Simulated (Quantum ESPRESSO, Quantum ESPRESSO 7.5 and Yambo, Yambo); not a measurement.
# Converging GW for SrTiO3 (Tausonite) in Yambo

What does each rung of G0W0 on SrTiO3 (Tausonite) buy?

Main program and level: Quantum ESPRESSO 7.5 and Yambo 5.3.0; PBE and many-body steps on it, plane waves.

### Step 1. Set-up

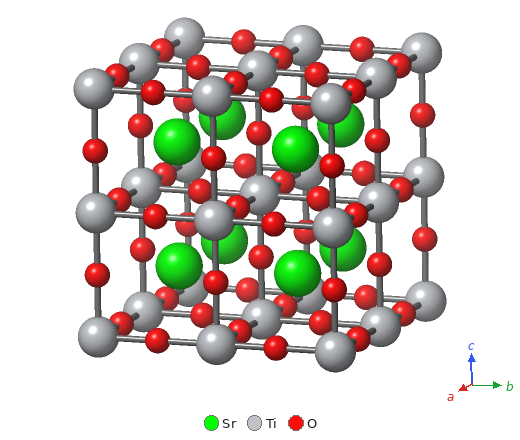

Start, viewed slightly off an axis; strontium green, titanium light grey, oxygen red. 2×2×2 cells are drawn. Some periodic images of atoms are drawn too.

The cell and positions come from the Crystallography Open Database and are kept as given unless a step says otherwise.

### Step 2. Empty states on the mesh, 4×4×4 mesh, 402 bands

This step: Quantum ESPRESSO 7.5; DFT, PBE, plane waves, norm-conserving pseudopotentials.

The sums over transitions need many empty states on a uniform mesh; this step solves for them.

File pw.in:

```
&control
  calculation = 'nscf'
  prefix = 'x'
  outdir = 'o'
  pseudo_dir = 'pseudo'
/
&system
  ibrav = 0
  nat = 5
  ntyp = 3
  ecutwfc = 76.0
  nbnd = 402
  force_symmorphic = .true.
/
&electrons
  conv_thr = 1e-9
  electron_maxstep = 80
  diago_full_acc = .true.
  diago_thr_init = 5e-6
/
ATOMIC_SPECIES
  Sr 87.62 Sr.upf
  Ti 47.867 Ti.upf
  O 15.999 O.upf
CELL_PARAMETERS angstrom
  3.9052800000 0.0000000000 0.0000000000
  0.0000000000 3.9052800000 0.0000000000
  0.0000000000 0.0000000000 3.9052800000
ATOMIC_POSITIONS crystal
  Sr 0.5000000000 0.5000000000 0.5000000000
  Ti 0.0000000000 0.0000000000 0.0000000000
  O 0.5000000000 0.0000000000 0.0000000000
  O 0.0000000000 0.5000000000 0.0000000000
  O 0.0000000000 0.0000000000 0.5000000000
K_POINTS automatic
  4 4 4 0 0 0
```

Run with:

```
$ OMP_NUM_THREADS=1 mpirun -n 4 pw.x -nk 4 -in pw.in > pw.out
```

The program printed:

```text
Program PWSCF v.7.5 starts

     This program is part of the open-source Quantum ESPRESSO suite
     for quantum simulation of materials; please cite
         "P. Giannozzi et al., J. Phys.:Condens. Matter 21 395502 (2009);
         "P. Giannozzi et al., J. Phys.:Condens. Matter 29 465901 (2017);
         "P. Giannozzi et al., J. Chem. Phys. 152 154105 (2020);
     in publications or presentations arising from this work. More details at

     Atomic positions and unit cell read from directory:
     o/x.save/

     Message from routine setup:
[...]
k = 0.0000 0.0000-0.5000 (  4484 PWs)   bands (ev):

[...]
54.5449  54.7979  54.8855  54.8855  55.5068  56.1918  56.1918  57.6651
     [... 39 further rows ...]
   193.5606 193.6019 193.6047 193.6669 193.6669 194.1554 194.5894 194.6985
   194.8577 194.8577

          k = 0.0000 0.2500 0.2500 (  4514 PWs)   bands (ev):

     [... further k-points ...]

     highest occupied, lowest unoccupied level (ev):    10.0469   11.9546

     XML data file, pseudopotentials, collected wavefunctions

=------------------------------------------------------------------------------=
   JOB DONE.
=------------------------------------------------------------------------------=
```

Wall time 71 s (4 MPI ranks of Intel Xeon 6975P-C (Granite Rapids), shared host); peak memory 0.93 GiB.

Numbers from this step:

| Property | Result |
| --- | --- |
| gap | 1.908 eV |
| k of the valence top | -0.5, -0.5, -0.5 |
| k of the conduction bottom | 0, 0, 0 |
| least direct gap | 2.263 eV |
| k points computed | 10 |
| lowest point of the top converged band, above the valence top | 184.8108 eV |

On this mesh the gap is 1.908 eV.

The density comes from a self-consistent run that is not shown.

### Step 3. Conversion and set-up

This step: Yambo 5.3.0; conversion and set-up on PBE, plane waves, norm-conserving pseudopotentials.

The states are converted to the many-body program's format and the q mesh is built.

Run with:

```
$ (cd o/x.save; p2y > p2y.log; mv SAVE ../..); yambo > setup.log
```

The program printed:

```text
 Yambo, version 5.3.0

 [02] CORE Variables Setup
 =========================

  [02.01] Unit cells
  ==================

  Cell kind             :  CUB
  Atoms in the cell     :  Sr  Ti  O
  number of Sr atoms    :  1
  number of Ti atoms    :  1
  number of O  atoms    :  3

  List of atomic masses
  Mass of Sr    :  87.62000
  Mass of Ti    :  47.86700
  Mass of O     :  15.99900

  List of atomic coordinates    : [cc]
  Sr1       :  3.689955  3.689955  3.689955  order 1
  Ti1       :  0.000000  0.000000  0.000000  order 2
  O1       :  3.689955  0.000000  0.000000  order 3
[...]
IBZ Q-points                                      :  10
 BZ  Q-points                                      :   64

 K/Q-points units:
 rlu = crystal or reduced units; cc = cartesian coordinates; iku = interal k-units

 Q [ 1]         [rlu]:  0.000000  0.000000  0.000000
 Q [ 2]         [rlu]:  0.000000  0.000000  0.250000
 Q [ 3]         [rlu]:  0.000000  0.000000 -0.500000
[...]
Q [ 8]         [rlu]:  0.250000  0.250000 -0.500000
 Q [ 9]         [rlu]:  0.250000 -0.500000 -0.500000
 Q [10]         [rlu]: -0.500000 -0.500000 -0.500000

  [03.01] X indexes
  =================

   [03.01.01] Sigma indexes
   ========================

 [06] Game Over & Game summary
```

### Step 4. 67 bands, 95.2 eV

Now the one-shot GW correction: screening in the RPA, then the self-energy of the levels asked for.

This step: G0W0 on PBE, plane waves, norm-conserving pseudopotentials.

File gw1.in:

```
HF_and_locXC
gw0
dyson
ppa
em1d
rim_cut
RandQpts= 1000000
RandGvec= 1 RL
EXXRLvcs= 76 Ry
VXCRLvcs= 304 Ry
Chimod= "HARTREE"
% BndsRnXp
 1 | 67 |
%
NGsBlkXp= 7 Ry
% LongDrXp
 1 | 1 | 1 |
%
% GbndRnge
 1 | 67 |
%
DysSolver= "n"
ExtendOut
PPAPntXp= 27.21138 eV
% QPkrange
 10 | 10 | 19 | 22 |
 1 | 1 | 19 | 22 |
%
```

Run with:

```
$ OMP_NUM_THREADS=1 mpirun -n 4 yambo -F gw1.in -J gw1 -C gw1 > gw1.log
```

The program printed:

```text
 Yambo, version 5.3.0

 [02] CORE Variables Setup
 =========================

  [... cell, symmetries and grids as in the set-up ...]

  [02.05] Energies & Occupations
  ==============================

  [X] === General ===
  [X] Electronic Temperature                        :  0.000000  0.000000 [eV K]
  [X] Bosonic    Temperature                        :  0.000000  0.000000 [eV K]
  [X] Finite Temperature mode                       : no
  [X] El. density                                   :  0.67159E+24 [cm-3]
  [X] Fermi Level                                   :  10.04689 [eV]

  [X] === Gaps and Widths ===
  [X] Conduction Band Min                           :  1.907663 [eV]
  [X] Valence Band Max                              :  0.000000 [eV]
  [X] Filled Bands                                  :  20
  [X] Empty Bands                                   :    21   402
  [X] Direct Gap                                    :  2.262791 [eV]
  [X] Direct Gap localized at k                     :  1
  [X] Indirect Gap                                  :  1.907663 [eV]
  [X] Indirect Gap between kpts                     :  10   1
  [X] Last valence band width                       :  0.731989 [eV]
  [X] 1st conduction band width                     :  2.609048 [eV]

 [03] Transferred momenta grid and indexing
 ==========================================

 IBZ Q-points                                      :  10
 BZ  Q-points                                      :   64

 K/Q-points units:
 rlu = crystal or reduced units; cc = cartesian coordinates; iku = interal k-units

 Q [ 1]         [rlu]:  0.000000  0.000000  0.000000
 Q [ 2]         [rlu]:  0.000000  0.000000  0.250000
 Q [ 3]         [rlu]:  0.000000  0.000000 -0.500000
 Q [ 4]         [rlu]:  0.000000  0.250000  0.250000
 Q [ 5]         [rlu]:  0.000000  0.250000 -0.500000
 Q [ 6]         [rlu]:  0.000000 -0.500000 -0.500000
 Q [ 7]         [rlu]:  0.250000  0.250000  0.250000
 Q [ 8]         [rlu]:  0.250000  0.250000 -0.500000
 Q [ 9]         [rlu]:  0.250000 -0.500000 -0.500000
 Q [10]         [rlu]: -0.500000 -0.500000 -0.500000

 [04] Coloumb potential Random Integration (RIM)
 ===============================================

  [04.01] RIM initialization
  ==========================

  * Diagonal components only detected *

  8 x (sBL volume)        :  0.077143 [a.u.]
  sBZ random points       :  1000000
  Points outside the sBZ  :   7992674
  RL volume               :  0.617144 [a.u.]
  Integrated volume       :  0.617710 [a.u.]

  [04.02] RIM integrals
  =====================

  Gamma point sphere radius             :  0.077218 [a.u.]
  Points outside the sphere             :   799758
  [Int_sBZ(q=0) 1/q^2]*(Vol_sBZ)^(-1/3) =:  7.677921
                                 should be <:  7.795600

  Summary of Coulomb integrals for non-metallic bands |Q|[au] RIM/Bare

  Q [1] 0.100000E-4 0.984904 * Q [2] 0.212848 1.050352
  Q [4] 0.301012 1.048056 * Q [7] 0.368663 1.034451
  Q [3] 0.425695 1.019613 * Q [5] 0.475942 1.017752
  Q [8] 0.521368 1.015471 * Q [6] 0.602024 1.012155
  Q [9] 0.638543 1.010963 * Q [10] 0.737326 1.008585

 [WARNING] [Xp] User bands 1-67 break level degeneracy

 [05] Dipoles
 ============

  [05.01] Setup: observables and procedures
  =========================================

  [WARNING] [x,Vnl] slows the Dipoles computation. To neglect it rename the ns.kb_pp file

 [06] Dynamic Dielectric Matrix (PPA)
 ====================================

 [WR./gw1//ndb.pp]---------------------------------------------------------------
  Brillouin Zone Q/K grids (IBZ/BZ)                :   10   64   10   64
  RL vectors                                       :   5743 [WF]
  Coulomb cutoff potential                         : none
  Electronic Temperature                           :  0.000000 [K]
  Bosonic    Temperature                           :  0.000000 [K]
  PPA    diel. fun.  energies                      : Perdew, Burke & Ernzerhof(X)+Perdew, Burke & Ernzerhof(C)
[...]
Global Gauge                                     : length
  X matrix size                                    :  147
  X band range                                     :    1   67
  X e/h energy range                               : -1.000000 -1.000000 [eV]
  X Time ordering                                  : R
  X Hxc Kernel                                     : HARTREE
  X Drude frequency                                :  0.000000  0.000000
  X poles                                          :  100.0000 [o/o]
  RL vectors in the sum                            :   5743
  [r,Vnl] included                                 : yes
  Field direction                                  :  0.577350E-5  0.577350E-5  0.577350E-5
  BZ energy Double Grid                            : no
  BZ energy DbGd points                            : 0
  BZ Q point size factor                           : -1.000000
  X Optical Averaged directions                    : none

 [07] Local Exchange-Correlation + Non-Local Fock
 ================================================

 [VXC] Plane waves :   36041
 [EXS] Plane waves :   4553

 QP @ state[ 1 ] K range:  1  1
 QP @ state[ 1 ] b range:  19  22
 QP @ state[ 2 ] K range:  10  10
 QP @ state[ 2 ] b range:  19  22

 [xc] Functional : Perdew, Burke & Ernzerhof(X)+Perdew, Burke & Ernzerhof(C)
 [xc] LIBXC used to calculate xc functional
  PP Number of Atomic Species                      :  3
  NLCC RL compoments                               :   36041
  PP Number of Atomic Species                      :  3
  NLCC RL compoments                               :   36041

 [xc] E_xc :  -22.32465 [Ha]
      E_xc :  -44.64929 [Ry]

  Local XC kind (lXC) : Perdew, Burke & Ernzerhof(X)+Perdew, Burke & Ernzerhof(C)
  Non-Local XC kind (nlXC) : Hartree-Fock

  Corrections @ K [1] :  [eV]
 <19|nlXC|19> = -25.25794 -0.98148E-17 <19|lXC|19> = -20.54184  0.000000
 <20|nlXC|20> = -25.25795 -0.42540E-17 <20|lXC|20> = -20.54184  0.000000
 <21|nlXC|21> = -11.48491 -0.14837E-17 <21|lXC|21> = -18.88296  0.000000
 <22|nlXC|22> = -11.48491 -0.20954E-18 <22|lXC|22> = -18.88296  0.75527E-15

  Corrections @ K [10] :  [eV]
 <19|nlXC|19> = -25.09238 -0.10312E-16 <19|lXC|19> = -20.19479  0.000000
 <20|nlXC|20> = -25.09237  0.11991E-16 <20|lXC|20> = -20.19479  0.000000
 <21|nlXC|21> = -12.96587  0.21775E-18 <21|lXC|21> = -21.98334  0.000000
 <22|nlXC|22> = -12.96587 -0.14850E-18 <22|lXC|22> = -21.98334  0.37763E-15

  [07.01] Hartree-Fock occupations report
  =======================================

  [Hartree-Fock] === General ===
  [Hartree-Fock] Electronic Temperature             :  0.000000  0.000000 [eV K]
  [Hartree-Fock] Bosonic    Temperature             :  0.000000  0.000000 [eV K]
  [Hartree-Fock] Finite Temperature mode            : no
  [Hartree-Fock] El. density                        :  0.67159E+24 [cm-3]
  [Hartree-Fock] Fermi Level                        :  10.04689 [eV]

  [Hartree-Fock] === Gaps and Widths ===
  [Hartree-Fock] Conduction Band Min                :  1.989030 [eV]
  [Hartree-Fock] Valence Band Max                   : -0.043408 [eV]
  [Hartree-Fock] Filled Bands                       :  20
  [Hartree-Fock] Empty Bands                        :    21   402
  [Hartree-Fock] Direct Gap                         :  2.584165 [eV]
  [Hartree-Fock] Direct Gap localized at k          :  2
  [Hartree-Fock] Indirect Gap                       :  2.032438 [eV]
  [Hartree-Fock] Indirect Gap between kpts          :   9   2
  [Hartree-Fock] Last valence band width            :  5.027834 [eV]
  [Hartree-Fock] 1st conduction band width          :  11.54515 [eV]

 [08] Dyson equation: Newton solver
 ==================================

  [08.01] G0W0 (W PPA)
  ====================

  [  GW  ] Bands range     :    1   67
  [GW/PPA] G damping       :  0.100000 [eV]

  QP @ state[ 1 ] K range:  1  1
  QP @ state[ 1 ] b range:  19  22
  QP @ state[ 2 ] K range:  10  10
  QP @ state[ 2 ] b range:  19  22

   Sc/G bands                                       :    1   67
   Sc/G damping                                     :  0.100000 ev
   Sc bands terminator                              : no
   Sx RL components                                 :   4553

   QP @ state[ 1 ] K range                          :  1  1
   QP @ state[ 1 ] b range                          :  19  22
   QP @ state[ 2 ] K range                          :  10  10
   QP @ state[ 2 ] b range                          :  19  22
   GF energies kind                                 : Perdew, Burke & Ernzerhof(X)+Perdew, Burke & Ernzerhof(C)
   GF WF`s kind                                     : Perdew, Burke & Ernzerhof(X)+Perdew, Burke & Ernzerhof(C)
   Xs energies kind                                 : Perdew, Burke & Ernzerhof(X)+Perdew, Burke & Ernzerhof(C)
   Xs WF`s kind                                     : Perdew, Burke & Ernzerhof(X)+Perdew, Burke & Ernzerhof(C)

 [11] Game Over & Game summary
```

Numbers from this step:

| Quantity | Value |
| --- | --- |
| G0W0 gap on the points computed | 3.537 eV |
| starting gap on the mesh | 1.908 eV |
| k of the valence top | -0.5, -0.5, -0.5 |
| k of the conduction bottom | 0, 0, 0 |
| least direct G0W0 gap on the computed points | 3.889 eV |
| Z at the valence top | 0.7675 |
| Z at the conduction bottom | 0.7796 |

The gap on the mesh goes from 1.91 eV to 3.54 eV, a correction of +1.63 eV.

(Part 1 of 2 ends here.)

[Paths, hosts, dates, memory and timing lines, banners, echoed tables and standing remarks are left out of the program output.]

[Logs are printed without paths, hosts, clocks, repeated set-up lines and the standing remarks that a program may print on its own settings, such as how far it seeks lower states.]

[Runs of the session that timed out or met a known fault of the program may be left out.]

[Hosts, paths, dates, database ids (printed as entryN), source tags and the programs' standing remarks are cut or masked in the printed files.]
